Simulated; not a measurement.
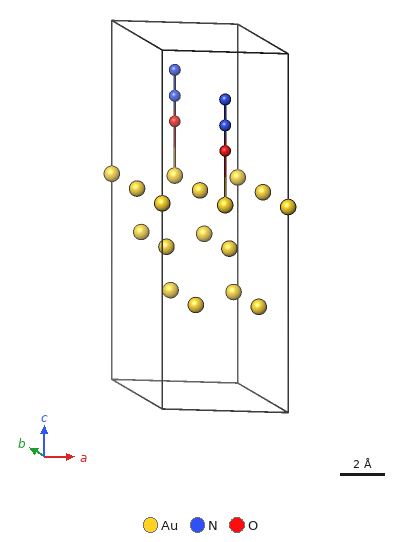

**Figure 1.** The structure as given in the input (ball-and-stick view of the cell of the calculation, with the vacuum cut short, seen slightly off an axis). An atom can appear more than once, as a periodic image.

## Geometry relaxation of Au12N2O (part 1 of 3)

- system: Au12N2O (slab, 15 atoms in the cell)
- method: DFT PBE+D3(BJ), scalar-relativistic, plane waves, PAW, no spin polarisation

The structure derives from an entry of the Crystallography Open Database. The input holds or restrains some coordinates. Forces given for the steps count only the free coordinates. It belongs to a series of runs on one base structure; here: 1 N2O a cell, upright, over a top Au site.

Log:
```
Engine: dft, x86_64-unknown-linux-gnu
Pseudopotentials: kind: paw
Pseudopotential: Au, paw, valence charge 19, recommended cutoff 420 eV (normal), Au.paw
Pseudopotential: N, paw, valence charge 5, recommended cutoff 420 eV (normal), N.paw
Pseudopotential: O, paw, valence charge 6, recommended cutoff 420 eV (normal), O.paw
Functional definition: PBE
  parameter kappa = 0.804
  parameter beta = 0.06672455060314922
  exchange = pbe_x(kappa = kappa, mu = beta*pi^2/3)
  correlation = pbe_c(beta = beta)
Crystal: 15 atoms, lattice volume = 734.157 Å³
Basis set: ecut = 420 eV, 14377 PW (Γ), exchange–correlation on 80×80×360 points (8 copies of the dense FFT grid, shifted against one another)
Bands: 147, of which v1, the nominal top of the filled ones, is band 122 counted from 1 (121 counted from 0)
Symmetry: 6 space group operations
Space group: P3m1 (ITA 156), of the structure as read, at distance tolerance 9.0e-5 Å
k-points: 4 of 16 (time reversal used)
Non-local potential: Au, projectors of the file, l = 0: 3, l = 1: 2, l = 2: 2, l = 3: 1
Non-local potential: N, projectors of the file, l = 0: 2, l = 1: 2, l = 2: 1
Non-local potential: O, projectors of the file, l = 0: 2, l = 1: 2, l = 2: 1
PAW form: soft (Blöchl's): semilocal exchange-correlation on the pseudo side does not see the compensation charge
PAW one-centre angular grid: Au, 590 points (default); XC on 64 Gauss nodes
PAW one-centre angular grid: N, 110 points (default); XC on 64 Gauss nodes
PAW one-centre angular grid: O, 110 points (default); XC on 64 Gauss nodes
Initial density: superposition of atomic densities (neutral atoms: chi_scale 0, normalization atom), corrected by the library's trained network
Initial wavefunctions: pseudopotential atomic-orbital guess
Functional: x = pbe(κ = 0.804, μ = 0.2195149727645171), c = pbe(β = 0.06672455060314922)
SCF iter   1: F=—  HF=-159127.116399 eV  |F-HF|=—  |Δ(HF+E_count)|=         —  Δρ=3.86e-3  dr2=6.55e-1  ethr=1.77e-3  p=-0.180 e·Å  D=-4.43e-2 V/Å  ΔV_dip=1.12 eV  dr2_dipole=2.77e-1  V_vac-E_F(+/−)=5.75/4.63 eV  ⟨swp⟩=7.5  Hψ=2609  notcnv=0  defer=28
efield: sawtooth ramp at fractional position 0.9963 (placed from the atoms, in the widest stretch of the axis that holds none; the zero of the levels goes with the place), width 0.0400; the density the first Hamiltonian is built on has a dipole p = -0.180 e·Å; the dipole correction subtracts the counter field D = -4.43e-2 V/Å, which shifts the + side's vacuum level by +1.12 eV against the − side's; the planar-averaged density in the ramp window peaks in size at 2.3e-5 e/Å³
preconditioner: auto → LDOS  [insulator: Δε(μ)=0.258 eV  Ē_g=8.929 eV  σ=0.100 eV  W_gap=0.82  n_scr=138 (ndim 8)  ℏωp=16.7 eV  f_vac=0.610  D(μ)=8.02/eV (n_scr^D=40)  ε∞_Penn≈4.5  β→1.0]
SCF iter   2: F=—  HF=-159127.273553 eV  |F-HF|=—  |Δ(HF+E_count)|=   1.57e-1  Δρ=9.07e-3  dr2=1.06e0  ethr=2.68e-4  p=0.173 e·Å  D=4.27e-2 V/Å  ΔV_dip=-1.07 eV  dr2_dipole=1.76e-1  V_vac-E_F(+/−)=4.66/5.74 eV  ⟨swp⟩=3.0  Hψ=1313  notcnv=0  defer=73
SCF iter   3: F=—  HF=-159127.071616 eV  |F-HF|=—  |Δ(HF+E_count)|=   2.02e-1  Δρ=3.21e-3  dr2=1.43e-1  ethr=2.68e-4  p=0.080 e·Å  D=1.98e-2 V/Å  ΔV_dip=-0.50 eV  dr2_dipole=1.56e-2  V_vac-E_F(+/−)=4.95/5.44 eV  ⟨swp⟩=2.0  Hψ=1010  notcnv=0  defer=62
SCF iter   4: F=—  HF=-159127.039708 eV  |F-HF|=—  |Δ(HF+E_count)|=   3.19e-2  Δρ=1.17e-3  dr2=4.26e-2  ethr=5.85e-5  p=0.004 e·Å  D=8.63e-4 V/Å  ΔV_dip=-0.02 eV  dr2_dipole=1.13e-2  V_vac-E_F(+/−)=5.17/5.19 eV  ⟨swp⟩=2.0  Hψ=995  notcnv=0  defer=50
SCF iter   5: F=—  HF=-159127.037160 eV  |F-HF|=—  |Δ(HF+E_count)|=   2.55e-3  Δρ=1.06e-3  dr2=2.02e-2  ethr=1.74e-5  p=0.027 e·Å  D=6.70e-3 V/Å  ΔV_dip=-0.17 eV  dr2_dipole=3.96e-5  V_vac-E_F(+/−)=5.09/5.26 eV  ⟨swp⟩=2.0  Hψ=807  notcnv=0  defer=50
SCF iter   6: F=—  HF=-159127.036825 eV  |F-HF|=—  |Δ(HF+E_count)|=   3.35e-4  Δρ=1.02e-3  dr2=1.30e-2  ethr=8.26e-6  p=0.016 e·Å  D=3.94e-3 V/Å  ΔV_dip=-0.10 eV  dr2_dipole=1.13e-3  V_vac-E_F(+/−)=5.18/5.28 eV  ⟨swp⟩=2.0  Hψ=735  notcnv=0  defer=50
SCF iter   7: F=—  HF=-159127.035459 eV  |F-HF|=—  |Δ(HF+E_count)|=   1.37e-3  Δρ=4.26e-4  dr2=3.06e-3  ethr=5.31e-6  p=0.015 e·Å  D=3.67e-3 V/Å  ΔV_dip=-0.09 eV  dr2_dipole=5.82e-4  V_vac-E_F(+/−)=5.17/5.27 eV  ⟨swp⟩=1.5  Hψ=690  notcnv=0  defer=53
SCF iter   8: F=—  HF=-159127.035132 eV  |F-HF|=—  |Δ(HF+E_count)|=   3.27e-4  Δρ=1.30e-4  dr2=3.02e-4  ethr=1.26e-6  p=0.016 e·Å  D=3.84e-3 V/Å  ΔV_dip=-0.10 eV  dr2_dipole=3.58e-5  V_vac-E_F(+/−)=5.17/5.26 eV  ⟨swp⟩=2.0  Hψ=638  notcnv=0  defer=53
SCF iter   9: F=-159127.035108 eV  HF=-159127.035118 eV  |F-HF|=1.03e-5  |Δ(HF+E_count)|=   1.37e-5  Δρ=3.27e-5  dr2=1.80e-5  ethr=1.64e-8  p=0.016 e·Å  D=3.90e-3 V/Å  ΔV_dip=-0.10 eV  dr2_dipole=4.14e-8  V_vac-E_F(+/−)=5.17/5.26 eV  ⟨swp⟩=25.0  Hψ=6516  notcnv=0
SCF 1 converged in 9 iterations: F = -159127.035108 eV  dr2 = 1.80e-5
  greatest PAW one-centre occupation: 1.000 electrons in one spin orbital (limit 2), on the Au atom at site 3 (counted from 0), in its partial waves of l = 0
relax step   1: F+E_penalty+E_count = -159127.03510814 eV  Δ(F+E_penalty+E_count) = +0.000e0 eV  max|allowed force component| = 7.392e0 eV/Å  Δτ_max = 0.0000 Å  (9 SCF iters, dr2 threshold 4.00e-5 eV, accepted)
Initial density: handed on by an earlier stage of this run
Initial wavefunctions: those handed on with the density
iter 1 solved again at ethr=3.28e-4 eV; its pass at ethr=3.10e-3 eV (dr2=8.00e-1 eV) is discarded
SCF iter   1: F=—  HF=-159127.718092 eV  |F-HF|=—  |Δ(HF+E_count)|=         —  Δρ=1.81e-2  dr2=8.06e-1  ethr=3.28e-4  p=0.016 e·Å  D=3.90e-3 V/Å  ΔV_dip=-0.10 eV  dr2_dipole=2.33e-3  V_vac-E_F(+/−)=5.18/5.27 eV  ⟨swp⟩=2.0  Hψ=1975  notcnv=0  defer=59
efield: sawtooth ramp at fractional position 0.9963 (handed on by an earlier solve), width 0.0400; the density the first Hamiltonian is built on has a dipole p = 0.016 e·Å; the dipole correction subtracts the counter field D = 3.90e-3 V/Å, which shifts the + side's vacuum level by -0.10 eV against the − side's; the planar-averaged density in the ramp window peaks in size at 6.7e-6 e/Å³
preconditioner: auto → LDOS  [insulator: Δε(μ)=0.196 eV  Ē_g=8.704 eV  σ=0.100 eV  W_gap=0.78  n_scr=138 (ndim 8)  ℏωp=16.6 eV  f_vac=0.610  D(μ)=8.70/eV (n_scr^D=52)  ε∞_Penn≈4.6  β→1.0]
SCF iter   2: F=—  HF=-159128.312924 eV  |F-HF|=—  |Δ(HF+E_count)|=   5.95e-1  Δρ=2.35e-2  dr2=4.67e0  ethr=3.28e-4  p=0.097 e·Å  D=2.39e-2 V/Å  ΔV_dip=-0.60 eV  dr2_dipole=4.34e-2  V_vac-E_F(+/−)=4.66/5.26 eV  ⟨swp⟩=4.0  Hψ=1127  notcnv=0  defer=59  recentre
SCF iter   3: F=—  HF=-159127.679737 eV  |F-HF|=—  |Δ(HF+E_count)|=   6.33e-1  Δρ=1.16e-2  dr2=8.10e-1  ethr=3.28e-4  p=-0.052 e·Å  D=-1.27e-2 V/Å  ΔV_dip=0.32 eV  dr2_dipole=1.57e-2  V_vac-E_F(+/−)=5.60/5.27 eV  ⟨swp⟩=3.0  Hψ=1243  notcnv=0  defer=65
SCF iter   4: F=—  HF=-159127.553843 eV  |F-HF|=—  |Δ(HF+E_count)|=   1.26e-1  Δρ=3.54e-3  dr2=6.52e-2  ethr=3.28e-4  p=0.013 e·Å  D=3.22e-3 V/Å  ΔV_dip=-0.08 eV  dr2_dipole=6.28e-4  V_vac-E_F(+/−)=5.20/5.28 eV  ⟨swp⟩=2.0  Hψ=893  notcnv=0  defer=67
SCF iter   5: F=—  HF=-159127.542414 eV  |F-HF|=—  |Δ(HF+E_count)|=   1.14e-2  Δρ=7.78e-4  dr2=2.20e-3  ethr=2.67e-5  p=-0.000 e·Å  D=-1.22e-5 V/Å  ΔV_dip=0.00 eV  dr2_dipole=2.11e-4  V_vac-E_F(+/−)=5.28/5.28 eV  ⟨swp⟩=2.5  Hψ=812  notcnv=0  defer=67
SCF iter   6: F=—  HF=-159127.542321 eV  |F-HF|=—  |Δ(HF+E_count)|=   9.30e-5  Δρ=2.73e-4  dr2=7.15e-4  ethr=9.02e-7  p=0.011 e·Å  D=2.76e-3 V/Å  ΔV_dip=-0.07 eV  dr2_dipole=1.09e-5  V_vac-E_F(+/−)=5.21/5.28 eV  ⟨swp⟩=2.5  Hψ=875  notcnv=0  defer=67
SCF iter   7: F=-159127.542184 eV  HF=-159127.542228 eV  |F-HF|=4.36e-5  |Δ(HF+E_count)|=   9.30e-5  Δρ=8.55e-5  dr2=5.80e-5  ethr=4.10e-8  p=0.010 e·Å  D=2.47e-3 V/Å  ΔV_dip=-0.06 eV  dr2_dipole=8.84e-7  V_vac-E_F(+/−)=5.22/5.28 eV  ⟨swp⟩=23.2  Hψ=6011  notcnv=0
SCF 2 converged in 7 iterations: F = -159127.542184 eV  dr2 = 5.80e-5
[... from here on the iterations of each SCF are left out, up to the last one ...]
relax step   2: F+E_penalty+E_count = -159127.54218421 eV  Δ(F+E_penalty+E_count) = -5.071e-1 eV  max|allowed force component| = 1.796e0 eV/Å  Δτ_max = 0.1937 Å  (7 SCF iters, dr2 threshold 1.00e-4 eV, accepted)
efield: sawtooth ramp at fractional position 0.9963 (handed on by an earlier solve), width 0.0400; the density the first Hamiltonian is built on has a dipole p = 0.010 e·Å; the dipole correction subtracts the counter field D = 2.47e-3 V/Å, which shifts the + side's vacuum level by -0.06 eV against the − side's; the planar-averaged density in the ramp window peaks in size at 5.5e-6 e/Å³
preconditioner: auto → LDOS  [insulator: Δε(μ)=0.233 eV  Ē_g=9.031 eV  σ=0.100 eV  W_gap=0.81  n_scr=138 (ndim 8)  ℏωp=16.7 eV  f_vac=0.609  D(μ)=8.18/eV (n_scr^D=40)  ε∞_Penn≈4.4  β→1.0]
SCF 3 converged in 8 iterations: F = -159127.592738 eV  dr2 = 5.78e-5
relax step   3: F+E_penalty+E_count = -159127.59273817 eV  Δ(F+E_penalty+E_count) = -5.055e-2 eV  max|allowed force component| = 7.927e-1 eV/Å  Δτ_max = 0.1909 Å  (8 SCF iters, dr2 threshold 1.00e-4 eV, accepted)
efield: sawtooth ramp at fractional position 0.9963 (handed on by an earlier solve), width 0.0400; the density the first Hamiltonian is built on has a dipole p = 0.005 e·Å; the dipole correction subtracts the counter field D = 1.15e-3 V/Å, which shifts the + side's vacuum level by -0.03 eV against the − side's; the planar-averaged density in the ramp window peaks in size at 3.4e-6 e/Å³
preconditioner: auto → LDOS  [insulator: Δε(μ)=0.248 eV  Ē_g=9.012 eV  σ=0.100 eV  W_gap=0.82  n_scr=138 (ndim 8)  ℏωp=16.7 eV  f_vac=0.609  D(μ)=8.10/eV (n_scr^D=40)  ε∞_Penn≈4.4  β→1.0]
SCF 4 converged in 8 iterations: F = -159127.613632 eV  dr2 = 2.68e-6
relax step   4: F+E_penalty+E_count = -159127.61363174 eV  Δ(F+E_penalty+E_count) = -2.089e-2 eV  max|allowed force component| = 4.417e-2 eV/Å  Δτ_max = 0.1902 Å  (8 SCF iters, dr2 threshold 3.93e-5 eV, accepted)
efield: sawtooth ramp at fractional position 0.9963 (handed on by an earlier solve), width 0.0400; the density the first Hamiltonian is built on has a dipole p = -0.005 e·Å; the dipole correction subtracts the counter field D = -1.17e-3 V/Å, which shifts the + side's vacuum level by +0.03 eV against the − side's; the planar-averaged density in the ramp window peaks in size at 4.2e-6 e/Å³
preconditioner: auto → LDOS  [insulator: Δε(μ)=0.271 eV  Ē_g=9.005 eV  σ=0.100 eV  W_gap=0.82  n_scr=138 (ndim 8)  ℏωp=16.7 eV  f_vac=0.609  D(μ)=8.01/eV (n_scr^D=40)  ε∞_Penn≈4.4  β→1.0]
SCF 5 converged in 11 iterations: F = -159127.618249 eV  dr2 = 2.82e-8
relax step   5: F+E_penalty+E_count = -159127.61824910 eV  Δ(F+E_penalty+E_count) = -4.617e-3 eV  max|allowed force component| = 4.237e-2 eV/Å  Δτ_max = 0.1309 Å  (11 SCF iters, accepted)
SCF iter   1: F=—  HF=-159127.629484 eV  |F-HF|=—  |Δ(HF+E_count)|=         —  Δρ=5.15e-3  dr2=5.32e-2  ethr=2.13e-4  p=-0.009 e·Å  D=-2.13e-3 V/Å  ΔV_dip=0.05 eV  dr2_dipole=2.18e-5  V_vac-E_F(+/−)=5.30/5.24 eV  ⟨swp⟩=4.0  Hψ=1375  notcnv=0  defer=58
efield: sawtooth ramp at fractional position 0.9963 (handed on by an earlier solve), width 0.0400; the density the first Hamiltonian is built on has a dipole p = -0.009 e·Å; the dipole correction subtracts the counter field D = -2.13e-3 V/Å, which shifts the + side's vacuum level by +0.05 eV against the − side's; the planar-averaged density in the ramp window peaks in size at 4.1e-6 e/Å³
preconditioner: auto → LDOS  [insulator: Δε(μ)=0.273 eV  Ē_g=9.003 eV  σ=0.100 eV  W_gap=0.82  n_scr=138 (ndim 8)  ℏωp=16.7 eV  f_vac=0.609  D(μ)=8.01/eV (n_scr^D=40)  ε∞_Penn≈4.4  β→1.0]
SCF iter   2: F=—  HF=-159127.667433 eV  |F-HF|=—  |Δ(HF+E_count)|=   3.79e-2  Δρ=5.66e-3  dr2=2.54e-1  ethr=2.18e-5  p=0.012 e·Å  D=2.94e-3 V/Å  ΔV_dip=-0.07 eV  dr2_dipole=4.06e-3  V_vac-E_F(+/−)=5.17/5.24 eV  ⟨swp⟩=3.0  Hψ=1113  notcnv=0  defer=56  recentre
SCF iter   3: F=—  HF=-159127.628270 eV  |F-HF|=—  |Δ(HF+E_count)|=   3.92e-2  Δρ=3.19e-3  dr2=6.03e-2  ethr=2.18e-5  p=-0.029 e·Å  D=-7.12e-3 V/Å  ΔV_dip=0.18 eV  dr2_dipole=1.65e-3  V_vac-E_F(+/−)=5.42/5.24 eV  ⟨swp⟩=3.0  Hψ=996  notcnv=0  defer=56
SCF iter   4: F=—  HF=-159127.619481 eV  |F-HF|=—  |Δ(HF+E_count)|=   8.79e-3  Δρ=1.01e-3  dr2=6.89e-3  ethr=2.18e-5  p=-0.006 e·Å  D=-1.59e-3 V/Å  ΔV_dip=0.04 eV  dr2_dipole=1.40e-4  V_vac-E_F(+/−)=5.28/5.24 eV  ⟨swp⟩=2.0  Hψ=929  notcnv=0  defer=58
SCF iter   5: F=—  HF=-159127.618366 eV  |F-HF|=—  |Δ(HF+E_count)|=   1.11e-3  Δρ=1.77e-4  dr2=6.11e-5  ethr=2.82e-6  p=-0.011 e·Å  D=-2.80e-3 V/Å  ΔV_dip=0.07 eV  dr2_dipole=3.11e-7  V_vac-E_F(+/−)=5.31/5.24 eV  ⟨swp⟩=2.0  Hψ=700  notcnv=0  defer=58
SCF iter   6: F=—  HF=-159127.618667 eV  |F-HF|=—  |Δ(HF+E_count)|=   3.00e-4  Δρ=3.62e-5  dr2=9.63e-6  ethr=2.51e-8  p=-0.010 e·Å  D=-2.46e-3 V/Å  ΔV_dip=0.06 eV  dr2_dipole=7.34e-8  V_vac-E_F(+/−)=5.31/5.24 eV  ⟨swp⟩=3.0  Hψ=843  notcnv=0  defer=58
SCF iter   7: F=—  HF=-159127.618666 eV  |F-HF|=—  |Δ(HF+E_count)|=   7.87e-7  Δρ=9.15e-6  dr2=3.60e-7  ethr=3.95e-9  p=-0.010 e·Å  D=-2.47e-3 V/Å  ΔV_dip=0.06 eV  dr2_dipole=2.48e-8  V_vac-E_F(+/−)=5.31/5.24 eV  ⟨swp⟩=2.2  Hψ=808  notcnv=0  defer=58
SCF iter   8: F=-159127.618666 eV  HF=-159127.618666 eV  |F-HF|=6.20e-8  |Δ(HF+E_count)|=   1.03e-7  Δρ=3.15e-6  dr2=8.52e-8  ethr=4.10e-11  p=-0.010 e·Å  D=-2.50e-3 V/Å  ΔV_dip=0.06 eV  dr2_dipole=1.31e-8  V_vac-E_F(+/−)=5.31/5.24 eV  ⟨swp⟩=21.0  Hψ=4896  notcnv=0
SCF 6 converged in 8 iterations: F = -159127.618666 eV  dr2 = 8.52e-8
relax step   6: F+E_penalty+E_count = -159127.61866606 eV  Δ(F+E_penalty+E_count) = -4.170e-4 eV  max|allowed force component| = 9.532e-3 eV/Å  Δτ_max = 0.0487 Å  (8 SCF iters, accepted)
```

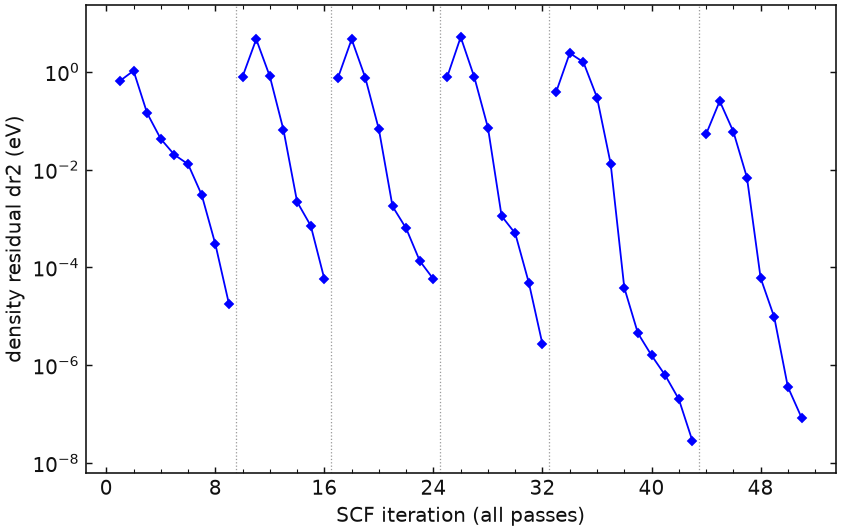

**Figure 2.** Convergence of the self-consistent field: density residual dr2 against the SCF iteration. The dotted lines part the SCF passes of the relaxation: geometry steps, rejected trials and re-solves on a re-selected basis. The 6 passes take 7 to 11 iterations each, 51 in all.

The PBE+D3(BJ) relaxation behind this (15 atoms in its input) needed 2 min of wall time on 4 threads of Intel Xeon Platinum 8259CL (Skylake/Cascade Lake), with a peak memory of 1.9 GiB. The command was `dft run input.yaml --threads 4 --pin off --max-ram 10240MiB --backend cpu --events-out ev --progress --plain --runs-dir out`. The host was shared, so the time is rough. The program was a development build.
